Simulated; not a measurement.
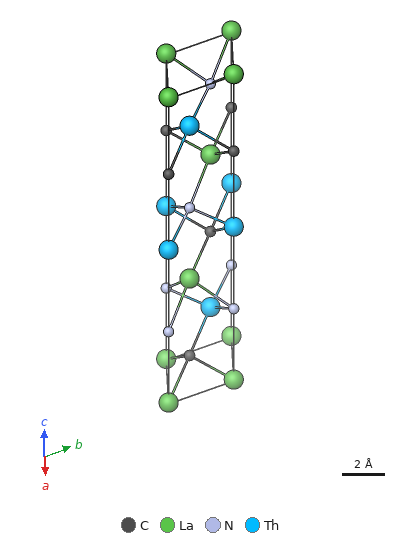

The input geometry (ball-and-stick view of the cell 3 times as large as that of the calculation, set on its symmetry axes, seen at an oblique angle). Near neighbours in the crystal (not all of them lie inside the picture): C has 3 La at 2.61 Å and 3 Th at 2.66 Å; La has 3 C at 2.61 Å and 3 N at 2.83 Å; N has 3 La at 2.83 Å and 3 Th at 2.45 Å; Th has 3 C at 2.66 Å and 3 N at 2.45 Å.

## Run report: LaThCN, geometry relaxation (part 1 of 2)

The run: geometry relaxation of LaThCN (4 atoms in the cell). Method and program: DFT LDA, scalar-relativistic, plane waves, PAW, no spin polarisation.

The structure derives from a Materials Project entry. It belongs to a series of runs on one base structure; here: volume 18.203 Å³/atom.

### The program's output
```
basis.fft_grid_basis auto: the FFT boxes are laid along the combinations [[1, 0, -1], [0, 1, -1], [0, 0, 1]] of the cell's own vectors, 3.734, 3.734 and 6.404 Å long. The dense box has 25×25×45 points. Along the cell's own vectors, as sized, it would have 45×45×45, 3.24 times as many. Of the 6 symmetry operations that the crystal satisfies within crystal.symmetry.tolerance (time reversal apart; of a slab, those that keep its plane) the dense box along the cell's own vectors carries 6, and the one as laid loses 4 of those. basis.fft_grid_basis: typed keeps the cell's own vectors: state it where this run's energies or levels are differenced outside the engine with another run's, or held beside a run that keeps those vectors.
Engine: dft, x86_64-unknown-linux-gnu
Pseudopotentials: kind: paw
Pseudopotential: C, paw, valence charge 4, recommended cutoff 420 eV (normal), C.paw
Pseudopotential: La, paw, valence charge 11, recommended cutoff 420 eV (normal), La.paw
Pseudopotential: N, paw, valence charge 5, recommended cutoff 420 eV (normal), N.paw
Pseudopotential: Th, paw, valence charge 12, recommended cutoff 420 eV (normal), Th.paw
Functional definition: SPW92
  exchange = slater_x
  correlation = pw_c
Crystal: 4 atoms, lattice volume = 72.812 Å³
Basis set: ecut = 420 eV, 1443 PW (Γ), FFT grids on a1−a3, a2−a3, a3
Bands: 20, of which v1, the nominal top of the filled ones, is band 16 counted from 1 (15 counted from 0)
Symmetry: 6 space group operations
Space group: R3m (ITA 160), of the structure as read, at distance tolerance 4.2e-5 Å
k-points: 32 of 216 (time reversal used)
Non-local potential: C, projectors of the file, l = 0: 2, l = 1: 2, l = 2: 1
Non-local potential: La, projectors of the file, l = 0: 3, l = 1: 2, l = 2: 2, l = 3: 3
Non-local potential: N, projectors of the file, l = 0: 2, l = 1: 2, l = 2: 1
Non-local potential: Th, projectors of the file, l = 0: 3, l = 1: 2, l = 2: 2, l = 3: 3
PAW form: soft (Blöchl's): semilocal exchange-correlation on the pseudo side does not see the compensation charge
PAW frozen core: C, regenerated for the run's functional, and the local potential with it (the file was generated under x = pbe(κ = 0.804, μ = 0.2195149727645171), c = pbe(β = 0.06672455060314922))
PAW frozen core: La, regenerated for the run's functional, and the local potential with it (the file was generated under x = pbe(κ = 0.804, μ = 0.2195149727645171), c = pbe(β = 0.06672455060314922))
PAW frozen core: N, regenerated for the run's functional, and the local potential with it (the file was generated under x = pbe(κ = 0.804, μ = 0.2195149727645171), c = pbe(β = 0.06672455060314922))
PAW frozen core: Th, regenerated for the run's functional, and the local potential with it (the file was generated under x = pbe(κ = 0.804, μ = 0.2195149727645171), c = pbe(β = 0.06672455060314922))
PAW one-centre angular grid: C, 110 points (default); XC on 64 Gauss nodes
PAW one-centre angular grid: La, 590 points (default); XC on 64 Gauss nodes
PAW one-centre angular grid: N, 110 points (default); XC on 64 Gauss nodes
PAW one-centre angular grid: Th, 590 points (default); XC on 64 Gauss nodes
Initial density: superposition of atomic densities (neutral atoms: chi_scale 0, normalization atom), corrected by the library's trained network
Initial wavefunctions: pseudopotential atomic-orbital guess
Functional: x = slater, c = lda
SCF iter   1: F=—  HF=-19568.532653 eV  |F-HF|=—  |Δ(HF+E_count)|=         —  Δρ=9.76e-3  dr2=9.93e-2  ethr=1.77e-3  ⟨swp⟩=4.8  Hψ=2991  notcnv=0
preconditioner: auto → Kerker (q_TF=auto, 2.379 Å⁻¹)  [metal: Δε(μ)=0.029 eV  Ē_g=10.914 eV  σ=0.050 eV  W_gap=0.30  n_scr=16 (ndim 8)  ℏωp=23.0 eV  f_vac=0.000  D(μ)=1.91/eV (n_scr^D=16)]
SCF iter   2: F=—  HF=-19568.513761 eV  |F-HF|=—  |Δ(HF+E_count)|=   1.89e-2  Δρ=3.74e-3  dr2=6.91e-3  ethr=3.10e-4  ⟨swp⟩=3.0  Hψ=1388  notcnv=0
SCF iter   3: F=—  HF=-19568.512577 eV  |F-HF|=—  |Δ(HF+E_count)|=   1.18e-3  Δρ=1.76e-3  dr2=2.23e-3  ethr=2.16e-5  ⟨swp⟩=2.0  Hψ=1221  notcnv=0
SCF iter   4: F=—  HF=-19568.512231 eV  |F-HF|=—  |Δ(HF+E_count)|=   3.46e-4  Δρ=8.15e-4  dr2=6.76e-4  ethr=6.97e-6  ⟨swp⟩=1.6  Hψ=755  notcnv=0
SCF iter   5: F=—  HF=-19568.512110 eV  |F-HF|=—  |Δ(HF+E_count)|=   1.21e-4  Δρ=1.78e-4  dr2=4.68e-5  ethr=2.11e-6  ⟨swp⟩=2.1  Hψ=752  notcnv=0
SCF iter   6: F=—  HF=-19568.512098 eV  |F-HF|=—  |Δ(HF+E_count)|=   1.24e-5  Δρ=4.03e-5  dr2=2.50e-6  ethr=1.46e-7  ⟨swp⟩=2.2  Hψ=923  notcnv=0
SCF iter   7: F=-19568.512098 eV  HF=-19568.512098 eV  |F-HF|=4.40e-8  |Δ(HF+E_count)|=   2.83e-7  Δρ=8.73e-6  dr2=8.87e-8  ethr=3.13e-10  ⟨swp⟩=7.3  Hψ=3635  notcnv=0
SCF 1 converged in 7 iterations: F = -19568.512098 eV  dr2 = 8.87e-8
  greatest PAW one-centre occupation: 0.981 electrons in one spin orbital (limit 2), on the Th atom at site 3 (counted from 0), in its partial waves of l = 0
relax step   1: F+E_penalty+E_count = -19568.51209750 eV  Δ(F+E_penalty+E_count) = +0.000e0 eV  max|allowed force component| = 3.992e-2 eV/Å  Δτ_max = 0.0000 Å  P = +0.431 GPa  Ω = 72.812 Å³  fix = [volume]  reactions: volume +0.431 GPa  (7 SCF iters, dr2 threshold 1.00e-7 eV, accepted)
Initial density: handed on by an earlier stage of this run
Initial wavefunctions: those handed on with the density
iter 1 solved again at ethr=4.34e-5 eV; its pass at ethr=3.10e-3 eV (dr2=1.39e-2 eV) is discarded
SCF iter   1: F=—  HF=-19568.512093 eV  |F-HF|=—  |Δ(HF+E_count)|=         —  Δρ=2.62e-3  dr2=1.38e-2  ethr=4.34e-5  ⟨swp⟩=1.1  Hψ=4449  notcnv=0
preconditioner: auto → Kerker (q_TF=auto, 2.379 Å⁻¹)  [metal: Δε(μ)=0.024 eV  Ē_g=10.993 eV  σ=0.050 eV  W_gap=0.26  n_scr=16 (ndim 8)  ℏωp=23.0 eV  f_vac=0.000  D(μ)=1.89/eV (n_scr^D=16)]
SCF iter   2: F=—  HF=-19568.510233 eV  |F-HF|=—  |Δ(HF+E_count)|=   1.86e-3  Δρ=8.06e-4  dr2=1.45e-3  ethr=4.30e-5  ⟨swp⟩=2.0  Hψ=863  notcnv=0
SCF iter   3: F=—  HF=-19568.510000 eV  |F-HF|=—  |Δ(HF+E_count)|=   2.32e-4  Δρ=4.33e-4  dr2=6.17e-4  ethr=4.54e-6  ⟨swp⟩=1.0  Hψ=640  notcnv=0
SCF iter   4: F=—  HF=-19568.509858 eV  |F-HF|=—  |Δ(HF+E_count)|=   1.42e-4  Δρ=2.49e-4  dr2=6.16e-5  ethr=1.93e-6  ⟨swp⟩=2.6  Hψ=1031  notcnv=0
SCF iter   5: F=—  HF=-19568.509845 eV  |F-HF|=—  |Δ(HF+E_count)|=   1.31e-5  Δρ=9.09e-5  dr2=8.51e-6  ethr=1.93e-7  ⟨swp⟩=2.0  Hψ=897  notcnv=0
SCF iter   6: F=—  HF=-19568.509844 eV  |F-HF|=—  |Δ(HF+E_count)|=   1.64e-6  Δρ=1.66e-5  dr2=4.01e-7  ethr=2.66e-8  ⟨swp⟩=2.4  Hψ=928  notcnv=0
SCF iter   7: F=-19568.509844 eV  HF=-19568.509844 eV  |F-HF|=4.51e-9  |Δ(HF+E_count)|=   5.18e-8  Δρ=3.47e-6  dr2=1.22e-8  ethr=3.11e-10  ⟨swp⟩=8.1  Hψ=3481  notcnv=0
SCF 2 converged in 7 iterations: F = -19568.509844 eV  dr2 = 1.22e-8
relax step   2: F+E_penalty+E_count = -19568.50984353 eV  Δ(F+E_penalty+E_count) = +2.254e-3 eV  max|allowed force component| = 2.717e-1 eV/Å  Δτ_max = 0.0180 Å  P = +0.085 GPa  Ω = 72.812 Å³  energy of the carried Pulay correction = -7.748e-17 eV  fix = [volume]  (7 SCF iters, dr2 threshold 9.96e-8 eV, rejected (line search))
iter 1 solved again at ethr=3.03e-5 eV; its pass at ethr=3.10e-3 eV (dr2=9.70e-3 eV) is discarded
SCF iter   1: F=—  HF=-19568.513861 eV  |F-HF|=—  |Δ(HF+E_count)|=         —  Δρ=2.23e-3  dr2=9.50e-3  ethr=3.03e-5  ⟨swp⟩=1.1  Hψ=4415  notcnv=0
preconditioner: auto → Kerker (q_TF=auto, 2.379 Å⁻¹)  [metal: Δε(μ)=0.027 eV  Ē_g=10.997 eV  σ=0.050 eV  W_gap=0.29  n_scr=16 (ndim 8)  ℏωp=23.0 eV  f_vac=0.000  D(μ)=1.80/eV (n_scr^D=16)]
SCF iter   2: F=—  HF=-19568.512556 eV  |F-HF|=—  |Δ(HF+E_count)|=   1.30e-3  Δρ=6.41e-4  dr2=8.99e-4  ethr=2.97e-5  ⟨swp⟩=2.0  Hψ=865  notcnv=0
SCF iter   3: F=—  HF=-19568.512415 eV  |F-HF|=—  |Δ(HF+E_count)|=   1.41e-4  Δρ=3.43e-4  dr2=4.05e-4  ethr=2.81e-6  ⟨swp⟩=1.0  Hψ=640  notcnv=0
SCF iter   4: F=—  HF=-19568.512324 eV  |F-HF|=—  |Δ(HF+E_count)|=   9.14e-5  Δρ=2.28e-4  dr2=5.57e-5  ethr=1.27e-6  ⟨swp⟩=2.8  Hψ=1050  notcnv=0
SCF iter   5: F=—  HF=-19568.512313 eV  |F-HF|=—  |Δ(HF+E_count)|=   1.06e-5  Δρ=7.87e-5  dr2=5.11e-6  ethr=1.74e-7  ⟨swp⟩=2.0  Hψ=897  notcnv=0
SCF iter   6: F=—  HF=-19568.512307 eV  |F-HF|=—  |Δ(HF+E_count)|=   6.16e-6  Δρ=1.09e-5  dr2=1.55e-7  ethr=1.60e-8  ⟨swp⟩=2.7  Hψ=1036  notcnv=0
SCF iter   7: F=—  HF=-19568.512310 eV  |F-HF|=—  |Δ(HF+E_count)|=   2.80e-6  Δρ=2.73e-6  dr2=7.33e-9  ethr=4.86e-10  ⟨swp⟩=2.3  Hψ=1043  notcnv=0
SCF iter   8: F=—  HF=-19568.512310 eV  |F-HF|=—  |Δ(HF+E_count)|=  2.66e-10  Δρ=5.08e-7  dr2=2.65e-10  ethr=2.29e-11  ⟨swp⟩=2.0  Hψ=884  notcnv=0
SCF iter   9: F=-19568.512310 eV  HF=-19568.512310 eV  |F-HF|=7.28e-12  |Δ(HF+E_count)|=  7.28e-12  Δρ=1.24e-7  dr2=2.06e-11  ethr=1.00e-12  ⟨swp⟩=5.6  Hψ=2905  notcnv=0
SCF 3 converged in 9 iterations: F = -19568.512310 eV  dr2 = 2.06e-11
relax step   3: F+E_penalty+E_count = -19568.51230978 eV  Δ(F+E_penalty+E_count) = -2.123e-4 eV  max|allowed force component| = 5.889e-2 eV/Å  Δτ_max = 0.0080 Å  P = +0.287 GPa  Ω = 72.812 Å³  energy of the carried Pulay correction = +5.268e-15 eV  fix = [volume]  reactions: volume +0.287 GPa  (9 SCF iters, accepted)
iter 1 solved again at ethr=4.37e-7 eV; its pass at ethr=3.10e-3 eV (dr2=1.40e-4 eV) is discarded
SCF iter   1: F=—  HF=-19568.512453 eV  |F-HF|=—  |Δ(HF+E_count)|=         —  Δρ=2.67e-4  dr2=1.44e-4  ethr=4.37e-7  ⟨swp⟩=1.6  Hψ=4310  notcnv=0
preconditioner: auto → Kerker (q_TF=auto, 2.379 Å⁻¹)  [metal: Δε(μ)=0.021 eV  Ē_g=10.996 eV  σ=0.050 eV  W_gap=0.23  n_scr=16 (ndim 8)  ℏωp=23.0 eV  f_vac=0.000  D(μ)=1.86/eV (n_scr^D=16)]
SCF iter   2: F=—  HF=-19568.512433 eV  |F-HF|=—  |Δ(HF+E_count)|=   2.08e-5  Δρ=1.03e-4  dr2=2.48e-5  ethr=4.37e-7  ⟨swp⟩=2.0  Hψ=860  notcnv=0
SCF iter   3: F=—  HF=-19568.512428 eV  |F-HF|=—  |Δ(HF+E_count)|=   4.66e-6  Δρ=4.63e-5  dr2=6.87e-6  ethr=7.75e-8  ⟨swp⟩=1.7  Hψ=685  notcnv=0
SCF iter   4: F=—  HF=-19568.512426 eV  |F-HF|=—  |Δ(HF+E_count)|=   1.45e-6  Δρ=2.17e-5  dr2=6.05e-7  ethr=2.15e-8  ⟨swp⟩=2.0  Hψ=826  notcnv=0
SCF iter   5: F=-19568.512426 eV  HF=-19568.512426 eV  |F-HF|=1.79e-7  |Δ(HF+E_count)|=   1.19e-7  Δρ=1.16e-5  dr2=2.13e-7  ethr=6.77e-10  ⟨swp⟩=7.5  Hψ=3293  notcnv=0
SCF 4 converged in 5 iterations: F = -19568.512426 eV  dr2 = 2.13e-7
relax step   4: F+E_penalty+E_count = -19568.51242615 eV  Δ(F+E_penalty+E_count) = -1.164e-4 eV  max|allowed force component| = 4.963e-2 eV/Å  Δτ_max = 0.0020 Å  P = +0.265 GPa  Ω = 72.812 Å³  energy of the carried Pulay correction = +4.261e-16 eV  fix = [volume]  reactions: volume +0.265 GPa  (5 SCF iters, dr2 threshold 2.17e-7 eV, accepted)
iter 1 solved again at ethr=1.19e-6 eV; its pass at ethr=3.10e-3 eV (dr2=3.81e-4 eV) is discarded
SCF iter   1: F=—  HF=-19568.512781 eV  |F-HF|=—  |Δ(HF+E_count)|=         —  Δρ=4.86e-4  dr2=4.19e-4  ethr=1.19e-6  ⟨swp⟩=2.0  Hψ=4352  notcnv=0
preconditioner: auto → Kerker (q_TF=auto, 2.379 Å⁻¹)  [metal: Δε(μ)=0.014 eV  Ē_g=10.989 eV  σ=0.050 eV  W_gap=0.15  n_scr=16 (ndim 8)  ℏωp=23.0 eV  f_vac=0.000  D(μ)=1.94/eV (n_scr^D=16)]
SCF iter   2: F=—  HF=-19568.512712 eV  |F-HF|=—  |Δ(HF+E_count)|=   6.92e-5  Δρ=2.57e-4  dr2=1.23e-4  ethr=1.19e-6  ⟨swp⟩=1.8  Hψ=684  notcnv=0
SCF iter   3: F=—  HF=-19568.512682 eV  |F-HF|=—  |Δ(HF+E_count)|=   2.95e-5  Δρ=1.03e-4  dr2=1.88e-5  ethr=3.85e-7  ⟨swp⟩=2.0  Hψ=865  notcnv=0
SCF iter   4: F=—  HF=-19568.512679 eV  |F-HF|=—  |Δ(HF+E_count)|=   3.29e-6  Δρ=3.01e-5  dr2=1.72e-6  ethr=5.86e-8  ⟨swp⟩=2.0  Hψ=866  notcnv=0
SCF iter   5: F=—  HF=-19568.512679 eV  |F-HF|=—  |Δ(HF+E_count)|=   3.11e-7  Δρ=2.32e-5  dr2=4.24e-7  ethr=5.38e-9  ⟨swp⟩=2.0  Hψ=934  notcnv=0
SCF iter   6: F=-19568.512679 eV  HF=-19568.512679 eV  |F-HF|=7.27e-8  |Δ(HF+E_count)|=   8.32e-8  Δρ=6.90e-6  dr2=8.52e-8  ethr=4.81e-10  ⟨swp⟩=7.2  Hψ=3121  notcnv=0
SCF 5 converged in 6 iterations: F = -19568.512679 eV  dr2 = 8.52e-8
relax step   5: F+E_penalty+E_count = -19568.51267869 eV  Δ(F+E_penalty+E_count) = -2.525e-4 eV  max|allowed force component| = 6.261e-2 eV/Å  Δτ_max = 0.0040 Å  P = +0.203 GPa  Ω = 72.812 Å³  energy of the carried Pulay correction = +3.874e-17 eV  fix = [volume]  reactions: volume +0.203 GPa  (6 SCF iters, dr2 threshold 1.54e-7 eV, accepted)
iter 1 solved again at ethr=1.73e-5 eV; its pass at ethr=3.10e-3 eV (dr2=5.55e-3 eV) is discarded
SCF iter   1: F=—  HF=-19568.515317 eV  |F-HF|=—  |Δ(HF+E_count)|=         —  Δρ=2.09e-3  dr2=6.20e-3  ethr=1.73e-5  ⟨swp⟩=1.5  Hψ=4447  notcnv=0
preconditioner: auto → Kerker (q_TF=auto, 2.379 Å⁻¹)  [metal: Δε(μ)=0.027 eV  Ē_g=10.979 eV  σ=0.050 eV  W_gap=0.29  n_scr=16 (ndim 8)  ℏωp=23.0 eV  f_vac=0.000  D(μ)=3.24/eV (n_scr^D=28)]
SCF iter   2: F=—  HF=-19568.514204 eV  |F-HF|=—  |Δ(HF+E_count)|=   1.11e-3  Δρ=1.14e-3  dr2=1.96e-3  ethr=1.73e-5  ⟨swp⟩=2.2  Hψ=738  notcnv=0
SCF iter   3: F=—  HF=-19568.513762 eV  |F-HF|=—  |Δ(HF+E_count)|=   4.42e-4  Δρ=6.84e-4  dr2=4.18e-4  ethr=6.14e-6  ⟨swp⟩=2.0  Hψ=866  notcnv=0
SCF iter   4: F=—  HF=-19568.513681 eV  |F-HF|=—  |Δ(HF+E_count)|=   8.15e-5  Δρ=1.42e-4  dr2=2.78e-5  ethr=1.31e-6  ⟨swp⟩=2.0  Hψ=897  notcnv=0
SCF iter   5: F=—  HF=-19568.513675 eV  |F-HF|=—  |Δ(HF+E_count)|=   5.70e-6  Δρ=6.31e-5  dr2=3.55e-6  ethr=8.70e-8  ⟨swp⟩=2.0  Hψ=830  notcnv=0
SCF iter   6: F=—  HF=-19568.513674 eV  |F-HF|=—  |Δ(HF+E_count)|=   7.09e-7  Δρ=1.86e-5  dr2=9.43e-7  ethr=1.11e-8  ⟨swp⟩=2.0  Hψ=866  notcnv=0
SCF iter   7: F=-19568.513674 eV  HF=-19568.513674 eV  |F-HF|=8.03e-8  |Δ(HF+E_count)|=   1.46e-7  Δρ=6.15e-6  dr2=9.91e-8  ethr=7.66e-10  ⟨swp⟩=5.5  Hψ=3349  notcnv=0
SCF 6 converged in 7 iterations: F = -19568.513674 eV  dr2 = 9.91e-8
relax step   6: F+E_penalty+E_count = -19568.51367390 eV  Δ(F+E_penalty+E_count) = -9.952e-4 eV  max|allowed force component| = 2.964e-2 eV/Å  Δτ_max = 0.0155 Å  P = -0.127 GPa  Ω = 72.812 Å³  energy of the carried Pulay correction = +1.472e-15 eV  fix = [volume]  reactions: volume -0.127 GPa  (7 SCF iters, dr2 threshold 2.45e-7 eV, accepted)
iter 1 solved again at ethr=4.31e-5 eV; its pass at ethr=3.10e-3 eV (dr2=1.38e-2 eV) is discarded
SCF iter   1: F=—  HF=-19568.521634 eV  |F-HF|=—  |Δ(HF+E_count)|=         —  Δρ=3.08e-3  dr2=1.47e-2  ethr=4.31e-5  ⟨swp⟩=1.4  Hψ=4450  notcnv=0
preconditioner: auto → Kerker (q_TF=auto, 2.379 Å⁻¹)  [metal: Δε(μ)=0.015 eV  Ē_g=10.974 eV  σ=0.050 eV  W_gap=0.17  n_scr=16 (ndim 8)  ℏωp=23.0 eV  f_vac=0.000  D(μ)=2.87/eV (n_scr^D=28)]
SCF iter   2: F=—  HF=-19568.519150 eV  |F-HF|=—  |Δ(HF+E_count)|=   2.48e-3  Δρ=1.60e-3  dr2=3.90e-3  ethr=4.31e-5  ⟨swp⟩=2.0  Hψ=829  notcnv=0
SCF iter   3: F=—  HF=-19568.518179 eV  |F-HF|=—  |Δ(HF+E_count)|=   9.71e-4  Δρ=6.80e-4  dr2=8.66e-4  ethr=1.22e-5  ⟨swp⟩=2.0  Hψ=868  notcnv=0
SCF iter   4: F=—  HF=-19568.518015 eV  |F-HF|=—  |Δ(HF+E_count)|=   1.64e-4  Δρ=1.82e-4  dr2=5.54e-5  ethr=2.71e-6  ⟨swp⟩=2.0  Hψ=866  notcnv=0
SCF iter   5: F=—  HF=-19568.518006 eV  |F-HF|=—  |Δ(HF+E_count)|=   8.55e-6  Δρ=1.18e-4  dr2=1.09e-5  ethr=1.73e-7  ⟨swp⟩=2.2  Hψ=935  notcnv=0
SCF iter   6: F=—  HF=-19568.518003 eV  |F-HF|=—  |Δ(HF+E_count)|=   3.48e-6  Δρ=3.94e-5  dr2=2.55e-6  ethr=3.40e-8  ⟨swp⟩=2.0  Hψ=915  notcnv=0
SCF iter   7: F=—  HF=-19568.518002 eV  |F-HF|=—  |Δ(HF+E_count)|=   4.29e-7  Δρ=1.16e-5  dr2=2.77e-7  ethr=7.97e-9  ⟨swp⟩=2.0  Hψ=796  notcnv=0
SCF iter   8: F=-19568.518002 eV  HF=-19568.518002 eV  |F-HF|=1.90e-9  |Δ(HF+E_count)|=   4.82e-8  Δρ=1.53e-6  dr2=3.49e-9  ethr=1.72e-10  ⟨swp⟩=7.7  Hψ=3366  notcnv=0
SCF 7 converged in 8 iterations: F = -19568.518002 eV  dr2 = 3.49e-9
relax step   7: F+E_penalty+E_count = -19568.51800210 eV  Δ(F+E_penalty+E_count) = -4.328e-3 eV  max|allowed force component| = 1.472e-1 eV/Å  Δτ_max = 0.0230 Å  P = -0.820 GPa  Ω = 72.812 Å³  energy of the carried Pulay correction = +3.874e-17 eV  fix = [volume]  reactions: volume -0.820 GPa  (8 SCF iters, dr2 threshold 5.49e-8 eV, accepted)
iter 1 solved again at ethr=2.24e-4 eV; its pass at ethr=3.10e-3 eV (dr2=7.18e-2 eV) is discarded
SCF iter   1: F=—  HF=-19568.541689 eV  |F-HF|=—  |Δ(HF+E_count)|=         —  Δρ=6.82e-3  dr2=7.37e-2  ethr=2.24e-4  ⟨swp⟩=1.0  Hψ=4844  notcnv=0
preconditioner: auto → Kerker (q_TF=auto, 2.379 Å⁻¹)  [metal: Δε(μ)=0.031 eV  Ē_g=10.972 eV  σ=0.050 eV  W_gap=0.32  n_scr=16 (ndim 8)  ℏωp=23.0 eV  f_vac=0.000  D(μ)=2.39/eV (n_scr^D=22)]
SCF iter   2: F=—  HF=-19568.528716 eV  |F-HF|=—  |Δ(HF+E_count)|=   1.30e-2  Δρ=3.92e-3  dr2=2.43e-2  ethr=2.24e-4  ⟨swp⟩=2.5  Hψ=784  notcnv=0
SCF iter   3: F=—  HF=-19568.522450 eV  |F-HF|=—  |Δ(HF+E_count)|=   6.27e-3  Δρ=1.53e-3  dr2=3.48e-3  ethr=7.60e-5  ⟨swp⟩=2.2  Hψ=991  notcnv=0
SCF iter   4: F=—  HF=-19568.521938 eV  |F-HF|=—  |Δ(HF+E_count)|=   5.12e-4  Δρ=5.08e-4  dr2=3.03e-4  ethr=1.09e-5  ⟨swp⟩=2.0  Hψ=896  notcnv=0
SCF iter   5: F=—  HF=-19568.521887 eV  |F-HF|=—  |Δ(HF+E_count)|=   5.03e-5  Δρ=3.14e-4  dr2=1.08e-4  ethr=9.47e-7  ⟨swp⟩=2.0  Hψ=905  notcnv=0
SCF iter   6: F=—  HF=-19568.521868 eV  |F-HF|=—  |Δ(HF+E_count)|=   1.93e-5  Δρ=6.75e-5  dr2=9.08e-6  ethr=3.36e-7  ⟨swp⟩=2.0  Hψ=898  notcnv=0
SCF iter   7: F=—  HF=-19568.521866 eV  |F-HF|=—  |Δ(HF+E_count)|=   1.89e-6  Δρ=1.98e-5  dr2=8.39e-7  ethr=2.84e-8  ⟨swp⟩=2.6  Hψ=1129  notcnv=0
SCF iter   8: F=-19568.521866 eV  HF=-19568.521866 eV  |F-HF|=1.92e-8  |Δ(HF+E_count)|=   1.59e-7  Δρ=4.38e-6  dr2=2.96e-8  ethr=1.25e-9  ⟨swp⟩=7.5  Hψ=3375  notcnv=0
SCF 8 converged in 8 iterations: F = -19568.521866 eV  dr2 = 2.96e-8
relax step   8: F+E_penalty+E_count = -19568.52186607 eV  Δ(F+E_penalty+E_count) = -3.864e-3 eV  max|allowed force component| = 1.727e-1 eV/Å  Δτ_max = 0.0646 Å  P = -1.171 GPa  Ω = 72.812 Å³  energy of the carried Pulay correction = +3.874e-17 eV  fix = [volume]  reactions: volume -1.171 GPa  (8 SCF iters, dr2 threshold 4.00e-7 eV, accepted)
iter 1 solved again at ethr=2.48e-5 eV; its pass at ethr=3.10e-3 eV (dr2=7.95e-3 eV) is discarded
```

The LDA fixed-volume relaxation behind this (4 atoms in its input) took 23 s (wall time) on 4 threads (processor not recorded). The command was `dft run input.yaml --threads 4 --pin off --max-ram 4096MiB --backend cpu --events-out ev --progress --plain --runs-dir out`. The program was a development build.
